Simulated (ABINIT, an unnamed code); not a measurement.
## Aluminum (Fm-3m): electron-phonon coupling

Wanted: the coupling constant λ of Aluminum (Fm-3m) at ambient pressure.

Method: DFT PBE, scalar-relativistic, plane waves, PseudoDojo norm-conserving pseudopotentials, in ABINIT 10.8.3.

## (1) Starting point

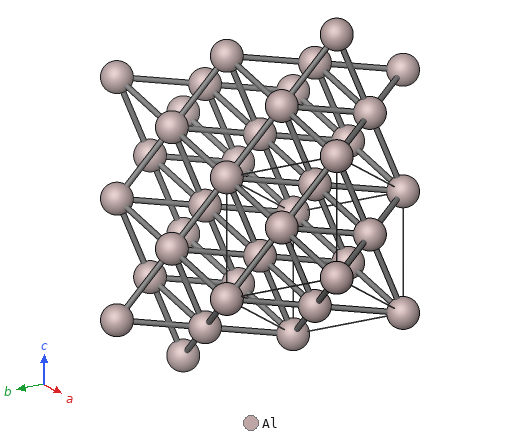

The starting structure, seen from a free direction (aluminium light grey). 1×2×2 cells are drawn. This picture shows the conventional cell, with its axes. Some periodic images of atoms are drawn too.

## (2) A first look

A first run with smearing and empty bands tells whether the crystal has a gap, which decides between fixed occupations and smearing later on.

probe.abi reads:

```
# ground state
tolvrs 1.0d-08
prtden 1
prtwf 1

# basis, mesh and filling
ecut 16.0
ngkpt 8 8 8
nshiftk 1
shiftk 0.0 0.0 0.0
istwfk *1
occopt 7
tsmear 0.005
nband 6
nstep 100
diemac 9.0
prtebands 0
prtgsr 0

# cell and atoms
acell 5.411243404 5.411243404 5.411243404
rprim 
    0.0 0.7071067812 0.7071067812
    0.7071067812 0.0 0.7071067812
    0.7071067812 0.7071067812 0.0
ntypat 1
znucl 13
natom 1
typat 1
xred 
    0.0 0.0 0.0
pp_dirpath "./pseudo"
pseudos "Al.upf"
```

Run with:

```
$ OMP_NUM_THREADS=1 mpirun -n 4 abinit probe.abi > probe.log
```

Numbers of over 12 decimals in the logs are rounded to 6 here.

probe.abo, the main output file:

```text
[banners, grids, parts of the stress and lines that vanish by symmetry left out]
- input  file    -> probe.abi
- output file    -> probe.abo
- root for input  files -> probei
[...]
Symmetries : space group Fm -3 m (#225); Bravais cF (face-center cubic)
[...]
mpw =         360          nfft =        8000          nkpt =          29
[...]
== DATASET  1 ==================================================================
[...]
cutoff_energies: {ecut:  16.0, pawecutdg:  -1.0, }
[...]
ETOT  1  -2.316534    -2.317E+00 5.926E-02 5.851E-01
 ETOT  2  -2.317353    -8.193E-04 1.310E-03 1.641E-02
 ETOT  3  -2.317356    -3.139E-06 6.220E-04 1.330E-04
 ETOT  4  -2.317357    -3.741E-08 1.001E-03 3.362E-07
 ETOT  5  -2.317357    -5.798E-11 1.702E-03 2.392E-09
 At SCF step    5       vres2   =  2.39E-09 < tolvrs=  1.00E-08 =>converged.
[...]
sigma(1 1)=  2.90396420E-05  sigma(3 2)=  0.00000000E+00
  sigma(2 2)=  2.90396420E-05  sigma(3 1)=  0.00000000E+00
  sigma(3 3)=  2.90396420E-05  sigma(2 1)=  0.00000000E+00
[...]
convergence: {deltae: -5.798E-11, res2:  2.392E-09, residm:  1.702E-03, diffor: null, }
etotal    :  -2.31735651E+00
[...]
sigma(1 1)=  2.90396420E-05  sigma(3 2)=  0.00000000E+00
  sigma(2 2)=  2.90396420E-05  sigma(3 1)=  0.00000000E+00
  sigma(3 3)=  2.90396420E-05  sigma(2 1)=  0.00000000E+00
[...]
- sigma(1 1)=  8.54375765E-01  sigma(3 2)=  0.00000000E+00
- sigma(2 2)=  8.54375765E-01  sigma(3 1)=  0.00000000E+00
- sigma(3 3)=  8.54375765E-01  sigma(2 1)=  0.00000000E+00
[...]
fcart     -0.0000000000E+00 -0.0000000000E+00 -0.0000000000E+00
           strten      2.9039642013E-05  2.9039642013E-05  2.9039642013E-05
================================================================================

[key lines of the parts left out:]
pressure_GPa:  -8.5438E-01
```

Wall time 1.8 s (4 MPI ranks of Intel Xeon Platinum 8375C at 2.90GHz (Ice Lake), shared host).

Read from the output:

| Quantity | Value |
| --- | --- |
| volume per atom | 16.60 Å³ |
| pressure | -0.8544 GPa |
| gap on the k-mesh | 0 eV |

No gap opens on this mesh, so smearing is kept; the printed pressure holds the stress of the finite basis too.

## (3) Relaxing the cell and atoms

The harmonic expansion needs vanishing forces, and a free crystal bears no stress, so cell and atoms are brought to rest. Stress is more sensitive to the basis than forces are: the last 3 Ha under the cutoff are smoothed with ecutsm, and the cutoff is raised above that of the later runs.

relax.abi reads:

```
# relaxation
ionmov 2
optcell 2
dilatmx 1.08
ntime 40
tolmxf 1.0d-05
tolvrs 1.0d-14
prtwf 0
prtden 0
chksymtnons 0

# basis, mesh and filling
ecut 21.0
ecutsm 3.0
ngkpt 12 12 12
nshiftk 1
shiftk 0.0 0.0 0.0
istwfk *1
occopt 7
tsmear 0.01
nband 6
nstep 100
diemac 1000000.0
prtebands 0
prtgsr 0

# cell and atoms
acell 5.411243404 5.411243404 5.411243404
rprim 
    0.0 0.7071067812 0.7071067812
    0.7071067812 0.0 0.7071067812
    0.7071067812 0.7071067812 0.0
ntypat 1
znucl 13
natom 1
typat 1
xred 
    0.0 0.0 0.0
pp_dirpath "./pseudo"
pseudos "Al.upf"
```

Run with:

```
$ OMP_NUM_THREADS=1 mpirun -n 4 abinit relax.abi > relax.log
```

relax.abo, the main output file:

```text
[banners, grids, parts of the stress and lines that vanish by symmetry left out]
- input  file    -> relax.abi
- output file    -> relax.abo
- root for input  files -> relaxi
[...]
Symmetries : space group Fm -3 m (#225); Bravais cF (face-center cubic)
[...]
mpw =         661          nfft =       19683          nkpt =          72
[...]
== DATASET  1 ==================================================================
[...]
cutoff_energies: {ecut:  21.0, pawecutdg:  -1.0, }
[...]
ETOT  1  -2.317088    -2.317E+00 6.911E-02 1.368E+00
 ETOT  2  -2.318125    -1.038E-03 3.682E-03 6.500E-02
 ETOT  3  -2.318130    -4.782E-06 1.148E-03 5.161E-04
 ETOT  4  -2.318130    -5.832E-08 9.326E-04 1.968E-06
 ETOT  5  -2.318130    -2.412E-10 2.429E-04 1.967E-08
[...]
At SCF step    8       vres2   =  6.50E-16 < tolvrs=  1.00E-14 =>converged.
[...]
sigma(1 1)=  2.12868962E-05  sigma(3 2)=  0.00000000E+00
  sigma(2 2)=  2.12868962E-05  sigma(3 1)=  0.00000000E+00
  sigma(3 3)=  2.12868962E-05  sigma(2 1)=  0.00000000E+00
[...]
convergence: {deltae: -4.885E-15, res2:  6.500E-16, residm:  2.742E-05, diffor: null, }
etotal    :  -2.31813017E+00
[...]
ETOT  1  -2.318134    -2.318E+00 7.658E-03 2.519E-05
[...]
At SCF step    6       vres2   =  1.12E-15 < tolvrs=  1.00E-14 =>converged.
[...]
sigma(1 1)=  1.63016960E-05  sigma(3 2)=  0.00000000E+00
  sigma(2 2)=  1.63016960E-05  sigma(3 1)=  0.00000000E+00
  sigma(3 3)=  1.63016960E-05  sigma(2 1)=  0.00000000E+00
[...]
convergence: {deltae:  2.442E-14, res2:  1.123E-15, residm:  3.954E-06, diffor: null, }
etotal    :  -2.31813420E+00
[...]
ETOT  1  -2.318140    -2.318E+00 2.748E+01 2.641E-04
[...]
At SCF step    7       vres2   =  2.20E-17 < tolvrs=  1.00E-14 =>converged.
[...]
sigma(1 1)= -1.84309277E-07  sigma(3 2)=  0.00000000E+00
  sigma(2 2)= -1.84309277E-07  sigma(3 1)=  0.00000000E+00
  sigma(3 3)= -1.84309277E-07  sigma(2 1)=  0.00000000E+00
[...]
convergence: {deltae:  7.994E-15, res2:  2.201E-17, residm:  2.943E-04, diffor: null, }
etotal    :  -2.31813983E+00
[...]
ETOT  1  -2.318140    -2.318E+00 8.767E-08 3.315E-08
[...]
ETOT  4  -2.318140    -1.155E-14 4.076E-09 2.324E-14
 ETOT  5  -2.318140    -1.510E-14 8.070E-09 1.668E-16
 At SCF step    5       vres2   =  1.67E-16 < tolvrs=  1.00E-14 =>converged.
[...]
sigma(1 1)=  1.55331771E-09  sigma(3 2)=  0.00000000E+00
  sigma(2 2)=  1.55331771E-09  sigma(3 1)=  0.00000000E+00
  sigma(3 3)=  1.55331771E-09  sigma(2 1)=  0.00000000E+00
[...]
convergence: {deltae: -1.510E-14, res2:  1.668E-16, residm:  8.070E-09, diffor: null, }
etotal    :  -2.31813983E+00
[...]
At Broyd/MD step   4, gradients are converged :
[...]
sigma(1 1)=  1.55331771E-09  sigma(3 2)=  0.00000000E+00
  sigma(2 2)=  1.55331771E-09  sigma(3 1)=  0.00000000E+00
  sigma(3 3)=  1.55331771E-09  sigma(2 1)=  0.00000000E+00
[...]
- sigma(1 1)=  4.57001847E-05  sigma(3 2)=  0.00000000E+00
- sigma(2 2)=  4.57001847E-05  sigma(3 1)=  0.00000000E+00
- sigma(3 3)=  4.57001847E-05  sigma(2 1)=  0.00000000E+00
[...]
fcart     -0.0000000000E+00 -0.0000000000E+00 -0.0000000000E+00
           strten      1.5533177064E-09  1.5533177062E-09  1.5533177067E-09
================================================================================

[key lines of the parts left out:]
pressure_GPa:  -4.5700E-05
Total energy (etotal) [Ha]= -2.31813982660739E+00
```

Run time: 9.8 s. Hardware: 4 MPI ranks.

Relaxation path:

```
step  energy less that of the first step (eV)  largest force (eV/Å)  volume (Å³)
   1                                   0.0000                0.0000        16.60
   2                                  -0.0001                0.0000        16.57
   3                                  -0.0003                0.0000        16.47
   4                                  -0.0003                0.0000        16.47
```

```csv
"conventional cell, symmetrised",before,after,change
a (Å),4.050,4.039,-0.3 %
b (Å),4.050,4.039,-0.3 %
c (Å),4.050,4.039,-0.3 %
volume (Å³/atom),16.60,16.47,-0.8 %
```

The relaxed structure:

```cif
data_structure
_symmetry_space_group_name_H-M 'P 1'
_symmetry_Int_Tables_number 1
_cell_length_a 2.8558
_cell_length_b 2.8558
_cell_length_c 2.8558
_cell_angle_alpha 60.000
_cell_angle_beta 60.000
_cell_angle_gamma 60.000
_cell_volume 16.47
loop_
_atom_site_label
_atom_site_type_symbol
_atom_site_fract_x
_atom_site_fract_y
_atom_site_fract_z
_atom_site_occupancy
Al1 Al 0.00000 0.00000 0.00000 1
```

This step gave:

| Item | Value |
| --- | --- |
| volume per atom | 16.47 Å³ |
| pressure | -4.57e-5 GPa |

The volume changes by -0.8 % in this run and stands -0.8 % from the first cell.

## (4) Ground state

First-order wavefunctions inherit every error of the ground state, hence the very tight tolvrs. Smearing stays on, as the first look found no gap above 0.3 eV.

gs.abi reads:

```
# ground state
tolvrs 1.0d-16
prtden 1
prtwf 1

# basis, mesh and filling
ecut 16.0
ngkpt 12 12 12
nshiftk 1
shiftk 0.0 0.0 0.0
istwfk *1
occopt 7
tsmear 0.01
nband 6
nstep 100
diemac 1000000.0
prtebands 0
prtgsr 0

# cell and atoms
acell 5.396704028 5.396704028 5.396704028
rprim 
    0.0 0.7071067812 0.7071067812
    0.7071067812 0.0 0.7071067812
    0.7071067812 0.7071067812 0.0
ntypat 1
znucl 13
natom 1
typat 1
xred 
    0.0 0.0 0.0
pp_dirpath "./pseudo"
pseudos "Al.upf"
```

Run with:

```
$ OMP_NUM_THREADS=1 mpirun -n 4 abinit gs.abi > gs.log
```

gs.abo, the main output file:

```text
[banners, grids, parts of the stress and lines that vanish by symmetry left out]
- input  file    -> gs.abi
- output file    -> gs.abo
- root for input  files -> gsi
[...]
Symmetries : space group Fm -3 m (#225); Bravais cF (face-center cubic)
[...]
mpw =         347          nfft =        8000          nkpt =          72
[...]
== DATASET  1 ==================================================================
[...]
cutoff_energies: {ecut:  16.0, pawecutdg:  -1.0, }
[...]
ETOT  1  -2.317122    -2.317E+00 1.014E-01 5.893E-01
 ETOT  2  -2.318020    -8.979E-04 3.890E-03 2.294E-02
 ETOT  3  -2.318024    -4.254E-06 2.934E-03 2.486E-04
 ETOT  4  -2.318025    -6.958E-08 8.280E-04 6.923E-07
 ETOT  5  -2.318025    -1.347E-10 3.867E-04 7.051E-09
 ETOT  6  -2.318025    -1.949E-12 9.405E-05 2.139E-11
 ETOT  7  -2.318025    -1.021E-14 4.353E-05 7.787E-14
 ETOT  8  -2.318025    -3.997E-15 3.397E-05 1.323E-16
 ETOT  9  -2.318025     4.441E-15 9.634E-06 3.055E-19
 At SCF step    9       vres2   =  3.06E-19 < tolvrs=  1.00E-16 =>converged.
[...]
sigma(1 1)=  6.75743307E-06  sigma(3 2)=  0.00000000E+00
  sigma(2 2)=  6.75743307E-06  sigma(3 1)=  0.00000000E+00
  sigma(3 3)=  6.75743307E-06  sigma(2 1)=  0.00000000E+00
[...]
convergence: {deltae:  4.441E-15, res2:  3.055E-19, residm:  9.634E-06, diffor: null, }
etotal    :  -2.31802451E+00
[...]
sigma(1 1)=  6.75743307E-06  sigma(3 2)=  0.00000000E+00
  sigma(2 2)=  6.75743307E-06  sigma(3 1)=  0.00000000E+00
  sigma(3 3)=  6.75743307E-06  sigma(2 1)=  0.00000000E+00
[...]
- sigma(1 1)=  1.98810545E-01  sigma(3 2)=  0.00000000E+00
- sigma(2 2)=  1.98810545E-01  sigma(3 1)=  0.00000000E+00
- sigma(3 3)=  1.98810545E-01  sigma(2 1)=  0.00000000E+00
[...]
fcart     -0.0000000000E+00 -0.0000000000E+00 -0.0000000000E+00
           strten      6.7574330734E-06  6.7574330734E-06  6.7574330734E-06
================================================================================

[key lines of the parts left out:]
pressure_GPa:  -1.9881E-01
```

The job ended after 2.5 s (4 MPI ranks).

Numbers from this step:

```
pressure : -0.1988 GPa
```

The cell stands at -0.20 GPa: the relaxation ran with a smoothed and higher cutoff, and the difference is a stress of the finite basis.

(Part 1 of 6 ends here.)

[Host names and launcher messages were left out of these logs when they were recorded.]

[Logs are printed without paths, hosts, clocks, repeated set-up lines and the standing remarks that a program may print on its own settings, such as how far it seeks lower states.]

[Hosts, paths, dates, database ids (printed as entryN), source tags and the programs' standing remarks are cut or masked in the printed files.]
